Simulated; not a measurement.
# BN: a B vacancy, part 2 of 3

What does a B vacancy do to the electrons of BN? The defect is relaxed in a supercell and its densities are compared with the perfect crystal's.

DFT PBE, scalar-relativistic, plane waves, PAW.

## (4) The neutral defect

input.yaml

```yaml
crystal:
  lattice:
    - [-5.004487, -2.889342, 6.745869]
    - [5.004487, -2.889342, 6.745869]
    - [0.0, 5.778684, 6.745869]
  atoms:
    - { symbol: B, position: [0.2496306556, 0.7492961608, 0.4994213485] }
    - { symbol: B, position: [0.249617032, 0.4994180427, 0.7492811668] }
    - { symbol: B, position: [0.5000014596, 0.499527392, 0.4995197935] }
    - { symbol: B, position: [0.750386725, 0.7481779348, 0.4999242204], spin: 0.2 }
    - { symbol: B, position: [0.9999008438, 0.9997092397, 0.4995690817] }
    - { symbol: B, position: [0.2482504177, 0.2502601334, 0.499858832], spin: 0.2 }
    - { symbol: B, position: [0.7505250927, 0.5001756631, 0.7476332748], spin: 0.2 }
    - { symbol: B, position: [0.9997638269, 0.7493088196, 0.7493066143] }
    - { symbol: B, position: [0.2502705915, 1.0000147992, 0.7497103774] }
    - { symbol: B, position: [0.999880218, 0.4995564459, 0.9997002938] }
    - { symbol: B, position: [0.250243196, 0.7500883575, 0.9995602584] }
    - { symbol: B, position: [0.2482299092, 0.5002494602, 0.2498614941], spin: 0.2 }
    - { symbol: B, position: [0.50017426, 1.0000317709, 0.4994786276] }
    - { symbol: B, position: [0.7506398825, 0.2503098369, 0.500081165] }
    - { symbol: B, position: [0.5001341473, 0.7500884698, 0.7496930499] }
    - { symbol: B, position: [0.7500885925, 0.9997569849, 0.7495998356] }
    - { symbol: B, position: [1.000340465, 0.2504039276, 0.747610145], spin: 0.2 }
    - { symbol: B, position: [0.5002112364, 0.4998637031, 0.9996334333] }
    - { symbol: B, position: [0.7500777012, 0.7495931643, 0.9997562387] }
    - { symbol: B, position: [1.0000035111, 1.0000442847, 0.9995772869] }
    - { symbol: B, position: [0.2499157875, 0.2497331276, 0.9997442374] }
    - { symbol: B, position: [0.7506527523, 0.5001003538, 0.2503168533] }
    - { symbol: B, position: [1.0004583072, 0.748152542, 0.2498201401], spin: 0.2 }
    - { symbol: B, position: [0.2499227727, 0.999748153, 0.2497447369] }
    - { symbol: B, position: [0.5000601803, 0.2497172708, 0.7495632427] }
    - { symbol: B, position: [0.4999305426, 0.9995912954, 0.9995912482] }
    - { symbol: B, position: [0.7502230703, 0.2500551054, 0.9990651708] }
    - { symbol: B, position: [0.500078795, 0.749580326, 0.2497358949] }
    - { symbol: B, position: [0.750216155, 0.9994751462, 0.2496418425] }
    - { symbol: B, position: [1.0004343943, 0.250329304, 0.2503230195] }
    - { symbol: B, position: [0.4996500445, 0.2500843661, 0.2496934424] }
    - { symbol: "N", position: [0.6666377784, 0.1664362312, 0.166074397] }
    - { symbol: "N", position: [0.9167284783, 0.4163976463, 0.1663163729] }
    - { symbol: "N", position: [0.9167381643, 0.1663232283, 0.4164045094] }
    - { symbol: "N", position: [0.1666567388, 0.1663223273, 0.1663220349] }
    - { symbol: "N", position: [0.4169275379, 0.4163023556, 0.1657808256] }
    - { symbol: "N", position: [0.6666734637, 0.6663396478, 0.1663394224] }
    - { symbol: "N", position: [0.916421959, 0.9167160772, 0.165695152] }
    - { symbol: "N", position: [0.4169094601, 0.1661365258, 0.4158891623] }
    - { symbol: "N", position: [0.6666453102, 0.4163923547, 0.4163914671] }
    - { symbol: "N", position: [0.9120298384, 0.6731871649, 0.4115222427], spin: 0.39 }
    - { symbol: "N", position: [0.6666568722, 0.1663227666, 0.6663194262] }
    - { symbol: "N", position: [0.9120152551, 0.4118663309, 0.6723435051], spin: 0.39 }
    - { symbol: "N", position: [0.9164049727, 0.1661567216, 0.9162742573] }
    - { symbol: "N", position: [0.1670137733, 0.6669121313, 0.1646956424] }
    - { symbol: "N", position: [0.4164834534, 0.9161515451, 0.1661326592] }
    - { symbol: "N", position: [0.1732646811, 0.4116033066, 0.4112609318], spin: 0.39 }
    - { symbol: "N", position: [0.4165269468, 0.666222882, 0.4161841504] }
    - { symbol: "N", position: [0.6662885896, 0.9167413609, 0.4158926308] }
    - { symbol: "N", position: [0.1670823003, 0.1651442581, 0.6665584183] }
    - { symbol: "N", position: [0.4165075781, 0.4161605166, 0.6661970699] }
    - { symbol: "N", position: [0.6652920859, 0.6668974433, 0.6664872398] }
    - { symbol: "N", position: [0.9165625224, 0.9162462201, 0.66626587] }
    - { symbol: "N", position: [0.4164752689, 0.166125357, 0.9161407168] }
    - { symbol: "N", position: [0.666329719, 0.4162590722, 0.9163000886] }
    - { symbol: "N", position: [0.9165347316, 0.6662418541, 0.9162144707] }
    - { symbol: "N", position: [0.1665837436, 0.9162308104, 0.4162139847] }
    - { symbol: "N", position: [0.1668310302, 0.666497056, 0.6664983013] }
    - { symbol: "N", position: [0.4168675558, 0.9167034928, 0.6662259815] }
    - { symbol: "N", position: [0.1665767265, 0.4162069028, 0.916220956] }
    - { symbol: "N", position: [0.4168713641, 0.6666073691, 0.9162993973] }
    - { symbol: "N", position: [0.6664743996, 0.9161594124, 0.9161559046] }
    - { symbol: "N", position: [0.1667911867, 0.9167291652, 0.9163188536] }
magnetization:
  spin_polarized: true
basis:
  ecutwfc: 420
  fft_grid_basis: typed
kpoints:
  mp_grid: { grid: [3, 3, 3] }
hamiltonian:
  xc: pbe
  pseudopotentials: { kind: paw }
scf:
  occupations: { method: gaussian, width: 0.05 }
output:
  forces: true
  stress: false
  eigenvalues: true
  bader: true
  write_density: true
  volumetric_format: npy
  populations: true
```

Run with:

```console
$ dft run input.yaml --threads 4 --pin off --max-ram 10240MiB --backend cpu --events-out ev --progress --plain --runs-dir out
```

Output, shortened:

```text
Warning: RAYON_NUM_THREADS=4 ignored (pool sized by the plan → 4); use --threads N
[...]
Pseudopotentials: kind: paw
Pseudopotential: B, paw, valence charge 3, recommended cutoff 420 eV (normal), B.paw
Pseudopotential: N, paw, valence charge 5, recommended cutoff 420 eV (normal), N.paw
Functional definition: PBE
[...]
Crystal: 63 atoms, lattice volume = 585.258 Å³
[...]
    52      N     -2.2176     0.0005     0.0034
    53      N     -2.2188     0.0005     0.0035
    54      N     -2.1813     0.0005     0.0602
    55      N     -2.2176     0.0005     0.0034
    56      N     -2.2176     0.0005     0.0034
    57      N     -2.2058     0.0005     0.0170
    58      N     -2.1928     0.0005     0.0476
    59      N     -2.2175     0.0005     0.0033
    60      N     -2.1930     0.0005     0.0473
    61      N     -2.2189     0.0005     0.0034
    62      N     -2.1927     0.0005     0.0478
  estimated error of the sums over rays = 4.0e-4 e
```

Run time: 14 min. Hardware: 4 threads of Arm Neoverse N1, shared host; peak memory 3.7 GiB.

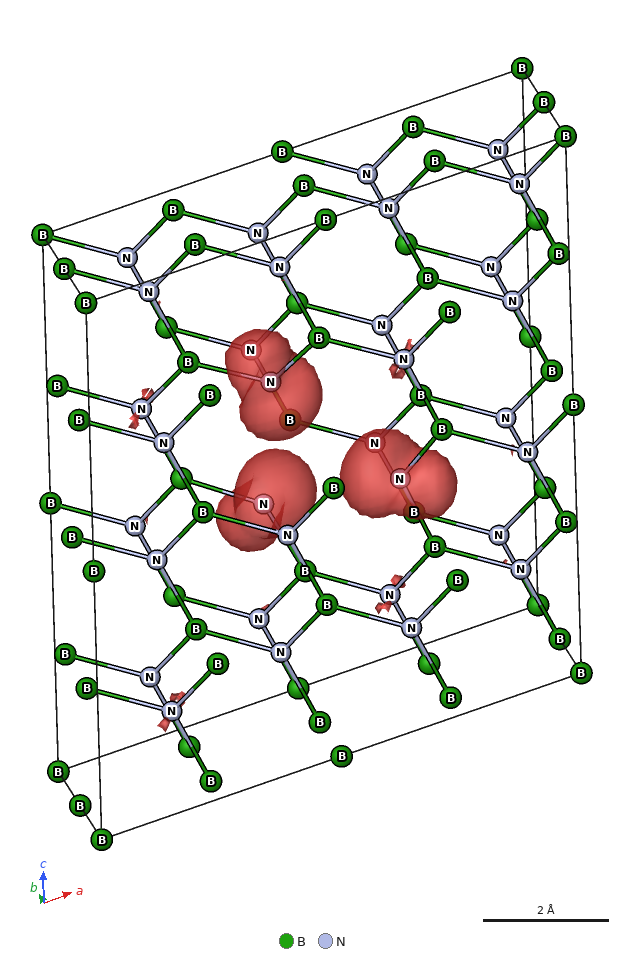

Spin density (up less down): red surfaces at +0.1 (nothing reaches −0.1) e/Å³, in the supercell (defect at the centre) seen at an oblique angle.

> What does the spin density show?

- The supercell carries 3.0 μB.
- The unpaired spin is localised: about 80 % lies on the atoms within 3.2 Å of the site, which are 20 % of all atoms; mostly on three N atoms 1.5 Å from the site (70 % together).

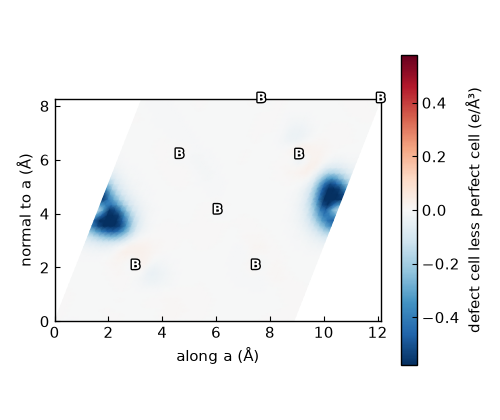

Density of the defect cell less that of the perfect one in a lattice plane of the grid's cell (edges 8.88 and 8.88 Å, at 0.499 of the third edge), which holds B; moved atoms show as pairs of gain and loss.

## (5) Energy-resolved densities of the defect cell

input.yaml

```yaml
crystal:
  lattice:
    - [-5.004487, -2.889342, 6.745869]
    - [5.004487, -2.889342, 6.745869]
    - [0.0, 5.778684, 6.745869]
  atoms:
    - { symbol: B, position: [0.2496306556, 0.7492961608, 0.4994213485] }
    - { symbol: B, position: [0.249617032, 0.4994180427, 0.7492811668] }
    - { symbol: B, position: [0.5000014596, 0.499527392, 0.4995197935] }
    - { symbol: B, position: [0.750386725, 0.7481779348, 0.4999242204] }
    - { symbol: B, position: [0.9999008438, 0.9997092397, 0.4995690817] }
    - { symbol: B, position: [0.2482504177, 0.2502601334, 0.499858832] }
    - { symbol: B, position: [0.7505250927, 0.5001756631, 0.7476332748] }
    - { symbol: B, position: [0.9997638269, 0.7493088196, 0.7493066143] }
    - { symbol: B, position: [0.2502705915, 1.0000147992, 0.7497103774] }
    - { symbol: B, position: [0.999880218, 0.4995564459, 0.9997002938] }
    - { symbol: B, position: [0.250243196, 0.7500883575, 0.9995602584] }
    - { symbol: B, position: [0.2482299092, 0.5002494602, 0.2498614941] }
    - { symbol: B, position: [0.50017426, 1.0000317709, 0.4994786276] }
    - { symbol: B, position: [0.7506398825, 0.2503098369, 0.500081165] }
    - { symbol: B, position: [0.5001341473, 0.7500884698, 0.7496930499] }
    - { symbol: B, position: [0.7500885925, 0.9997569849, 0.7495998356] }
    - { symbol: B, position: [1.000340465, 0.2504039276, 0.747610145] }
    - { symbol: B, position: [0.5002112364, 0.4998637031, 0.9996334333] }
    - { symbol: B, position: [0.7500777012, 0.7495931643, 0.9997562387] }
    - { symbol: B, position: [1.0000035111, 1.0000442847, 0.9995772869] }
    - { symbol: B, position: [0.2499157875, 0.2497331276, 0.9997442374] }
    - { symbol: B, position: [0.7506527523, 0.5001003538, 0.2503168533] }
    - { symbol: B, position: [1.0004583072, 0.748152542, 0.2498201401] }
    - { symbol: B, position: [0.2499227727, 0.999748153, 0.2497447369] }
    - { symbol: B, position: [0.5000601803, 0.2497172708, 0.7495632427] }
    - { symbol: B, position: [0.4999305426, 0.9995912954, 0.9995912482] }
    - { symbol: B, position: [0.7502230703, 0.2500551054, 0.9990651708] }
    - { symbol: B, position: [0.500078795, 0.749580326, 0.2497358949] }
    - { symbol: B, position: [0.750216155, 0.9994751462, 0.2496418425] }
    - { symbol: B, position: [1.0004343943, 0.250329304, 0.2503230195] }
    - { symbol: B, position: [0.4996500445, 0.2500843661, 0.2496934424] }
    - { symbol: "N", position: [0.6666377784, 0.1664362312, 0.166074397], spin: 0.04 }
    - { symbol: "N", position: [0.9167284783, 0.4163976463, 0.1663163729] }
    - { symbol: "N", position: [0.9167381643, 0.1663232283, 0.4164045094] }
    - { symbol: "N", position: [0.1666567388, 0.1663223273, 0.1663220349] }
    - { symbol: "N", position: [0.4169275379, 0.4163023556, 0.1657808256], spin: 0.04 }
    - { symbol: "N", position: [0.6666734637, 0.6663396478, 0.1663394224] }
    - { symbol: "N", position: [0.916421959, 0.9167160772, 0.165695152], spin: 0.04 }
    - { symbol: "N", position: [0.4169094601, 0.1661365258, 0.4158891623], spin: 0.04 }
    - { symbol: "N", position: [0.6666453102, 0.4163923547, 0.4163914671] }
    - { symbol: "N", position: [0.9120298384, 0.6731871649, 0.4115222427], spin: 0.39 }
    - { symbol: "N", position: [0.6666568722, 0.1663227666, 0.6663194262] }
    - { symbol: "N", position: [0.9120152551, 0.4118663309, 0.6723435051], spin: 0.39 }
    - { symbol: "N", position: [0.9164049727, 0.1661567216, 0.9162742573], spin: 0.04 }
    - { symbol: "N", position: [0.1670137733, 0.6669121313, 0.1646956424], spin: 0.04 }
    - { symbol: "N", position: [0.4164834534, 0.9161515451, 0.1661326592] }
    - { symbol: "N", position: [0.1732646811, 0.4116033066, 0.4112609318], spin: 0.39 }
    - { symbol: "N", position: [0.4165269468, 0.666222882, 0.4161841504] }
    - { symbol: "N", position: [0.6662885896, 0.9167413609, 0.4158926308], spin: 0.04 }
    - { symbol: "N", position: [0.1670823003, 0.1651442581, 0.6665584183], spin: 0.04 }
    - { symbol: "N", position: [0.4165075781, 0.4161605166, 0.6661970699] }
    - { symbol: "N", position: [0.6652920859, 0.6668974433, 0.6664872398], spin: 0.04 }
    - { symbol: "N", position: [0.9165625224, 0.9162462201, 0.66626587] }
    - { symbol: "N", position: [0.4164752689, 0.166125357, 0.9161407168] }
    - { symbol: "N", position: [0.666329719, 0.4162590722, 0.9163000886], spin: 0.04 }
    - { symbol: "N", position: [0.9165347316, 0.6662418541, 0.9162144707] }
    - { symbol: "N", position: [0.1665837436, 0.9162308104, 0.4162139847] }
    - { symbol: "N", position: [0.1668310302, 0.666497056, 0.6664983013], spin: 0.01 }
    - { symbol: "N", position: [0.4168675558, 0.9167034928, 0.6662259815], spin: 0.03 }
    - { symbol: "N", position: [0.1665767265, 0.4162069028, 0.916220956] }
    - { symbol: "N", position: [0.4168713641, 0.6666073691, 0.9162993973], spin: 0.03 }
    - { symbol: "N", position: [0.6664743996, 0.9161594124, 0.9161559046] }
    - { symbol: "N", position: [0.1667911867, 0.9167291652, 0.9163188536], spin: 0.03 }
magnetization:
  spin_polarized: true
basis:
  ecutwfc: 420
  fft_grid_basis: typed
kpoints:
  mp_grid: { grid: [3, 3, 3] }
hamiltonian:
  xc: pbe
  pseudopotentials: { kind: paw }
scf:
  occupations: { method: gaussian, width: 0.05 }
  n_extra_bands: 23
output:
  forces: true
  stress: false
  eigenvalues: true
  bader: false
  write_density: false
  volumetric_format: npy
  populations: true
  band_densities:
    - { e_range: [-0.25, 0.25] }
    - { e_range: [-1.2, 0.0] }
    - { e_range: [0.0, 1.2] }
    - { e_range: [1.25, 1.62] }
  dos:
    e_range: [-30, 8]
    de: 0.02
    method: { smearing: { sigma: 0.03, scheme: gaussian } }
    projected: { site_lists: { B: [B], "N": ["N"] } }
checkpoint:
  read: start.run
  write: ck
  compress: false
  write_wavefunctions: false
  write_every: 100000
```

Run with:

```console
$ dft run input.yaml --threads 4 --pin off --max-ram 10240MiB --backend cpu --events-out ev --progress --plain --runs-dir out
```

Output, shortened:

```text
Warning: the band count 150 (scf.n_extra_bands) hosts the net moment |M| = 1.6700 μB (N_el = 253) but caps the reachable moment at 2·n_bands − N_el = 47.0000 μB, below the 191 bands that the automatic rule leaves for it — a moment growing past the seed, or the majority channel's smearing [...]
Warning: checkpoint.read: spin seed differs: saved cf93665e809c…, current b1890e81ab27…; the loaded state replaces the seed-built initial guess (but the starting_ns of a DFT+U solve that opens without the state's occupation matrices), so the run may converge into the producing seed's [...]
Warning: RAYON_NUM_THREADS=4 ignored (pool sized by the plan → 4); use --threads N
[...]
    53      N      5.3360     0.0039
    54      N      5.3230     0.0631
    55      N      5.3352     0.0041
    56      N      5.3352     0.0041
    57      N      5.3281     0.0177
    58      N      5.3193     0.0551
    59      N      5.3352     0.0041
    60      N      5.3194     0.0547
    61      N      5.3361     0.0039
    62      N      5.3192     0.0553
  spilling = 0.007459 (of n_electrons = 253.000000)
--- Band densities, each state counted as filled ---
  window                                       electrons  max residual (eV)  cut levels
  e_range: [-0.25, 0.25]             2.222222 + 2.851852             1.2e-4           0
  e_range: [-1.2, 0]                11.555556 + 9.666667             4.4e-6           0
  e_range: [0, 1.2]                  0.000000 + 1.000000             1.2e-4           0
  e_range: [1.25, 1.62]              0.000000 + 2.000000             3.2e-4           0
```

It took 3.4 min on 4 threads of Arm Neoverse N1, shared host; peak memory 2.9 GiB.

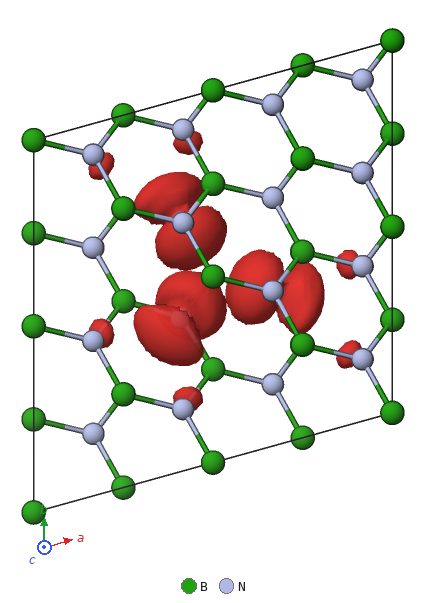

Density of the Kohn–Sham states between +1.25 and +1.62 eV from the Fermi level, scaled to one electron: red surface at 0.02 1/Å³, in the supercell (defect at the centre) seen along the c axis.

> Describe this state.

The state is localised: about 85 % lies on the atoms within 3.2 Å of the site, which are 20 % of all atoms; mostly on three N atoms 1.5 Å from the site (80 % together).
Its character is N 2p (85 %) and N 2s (10 %).
The window holds 2 spin-orbitals, empty, all of one spin.
The perfect supercell's gap is 4.3 eV at this level.

[end of part 2 of 3]
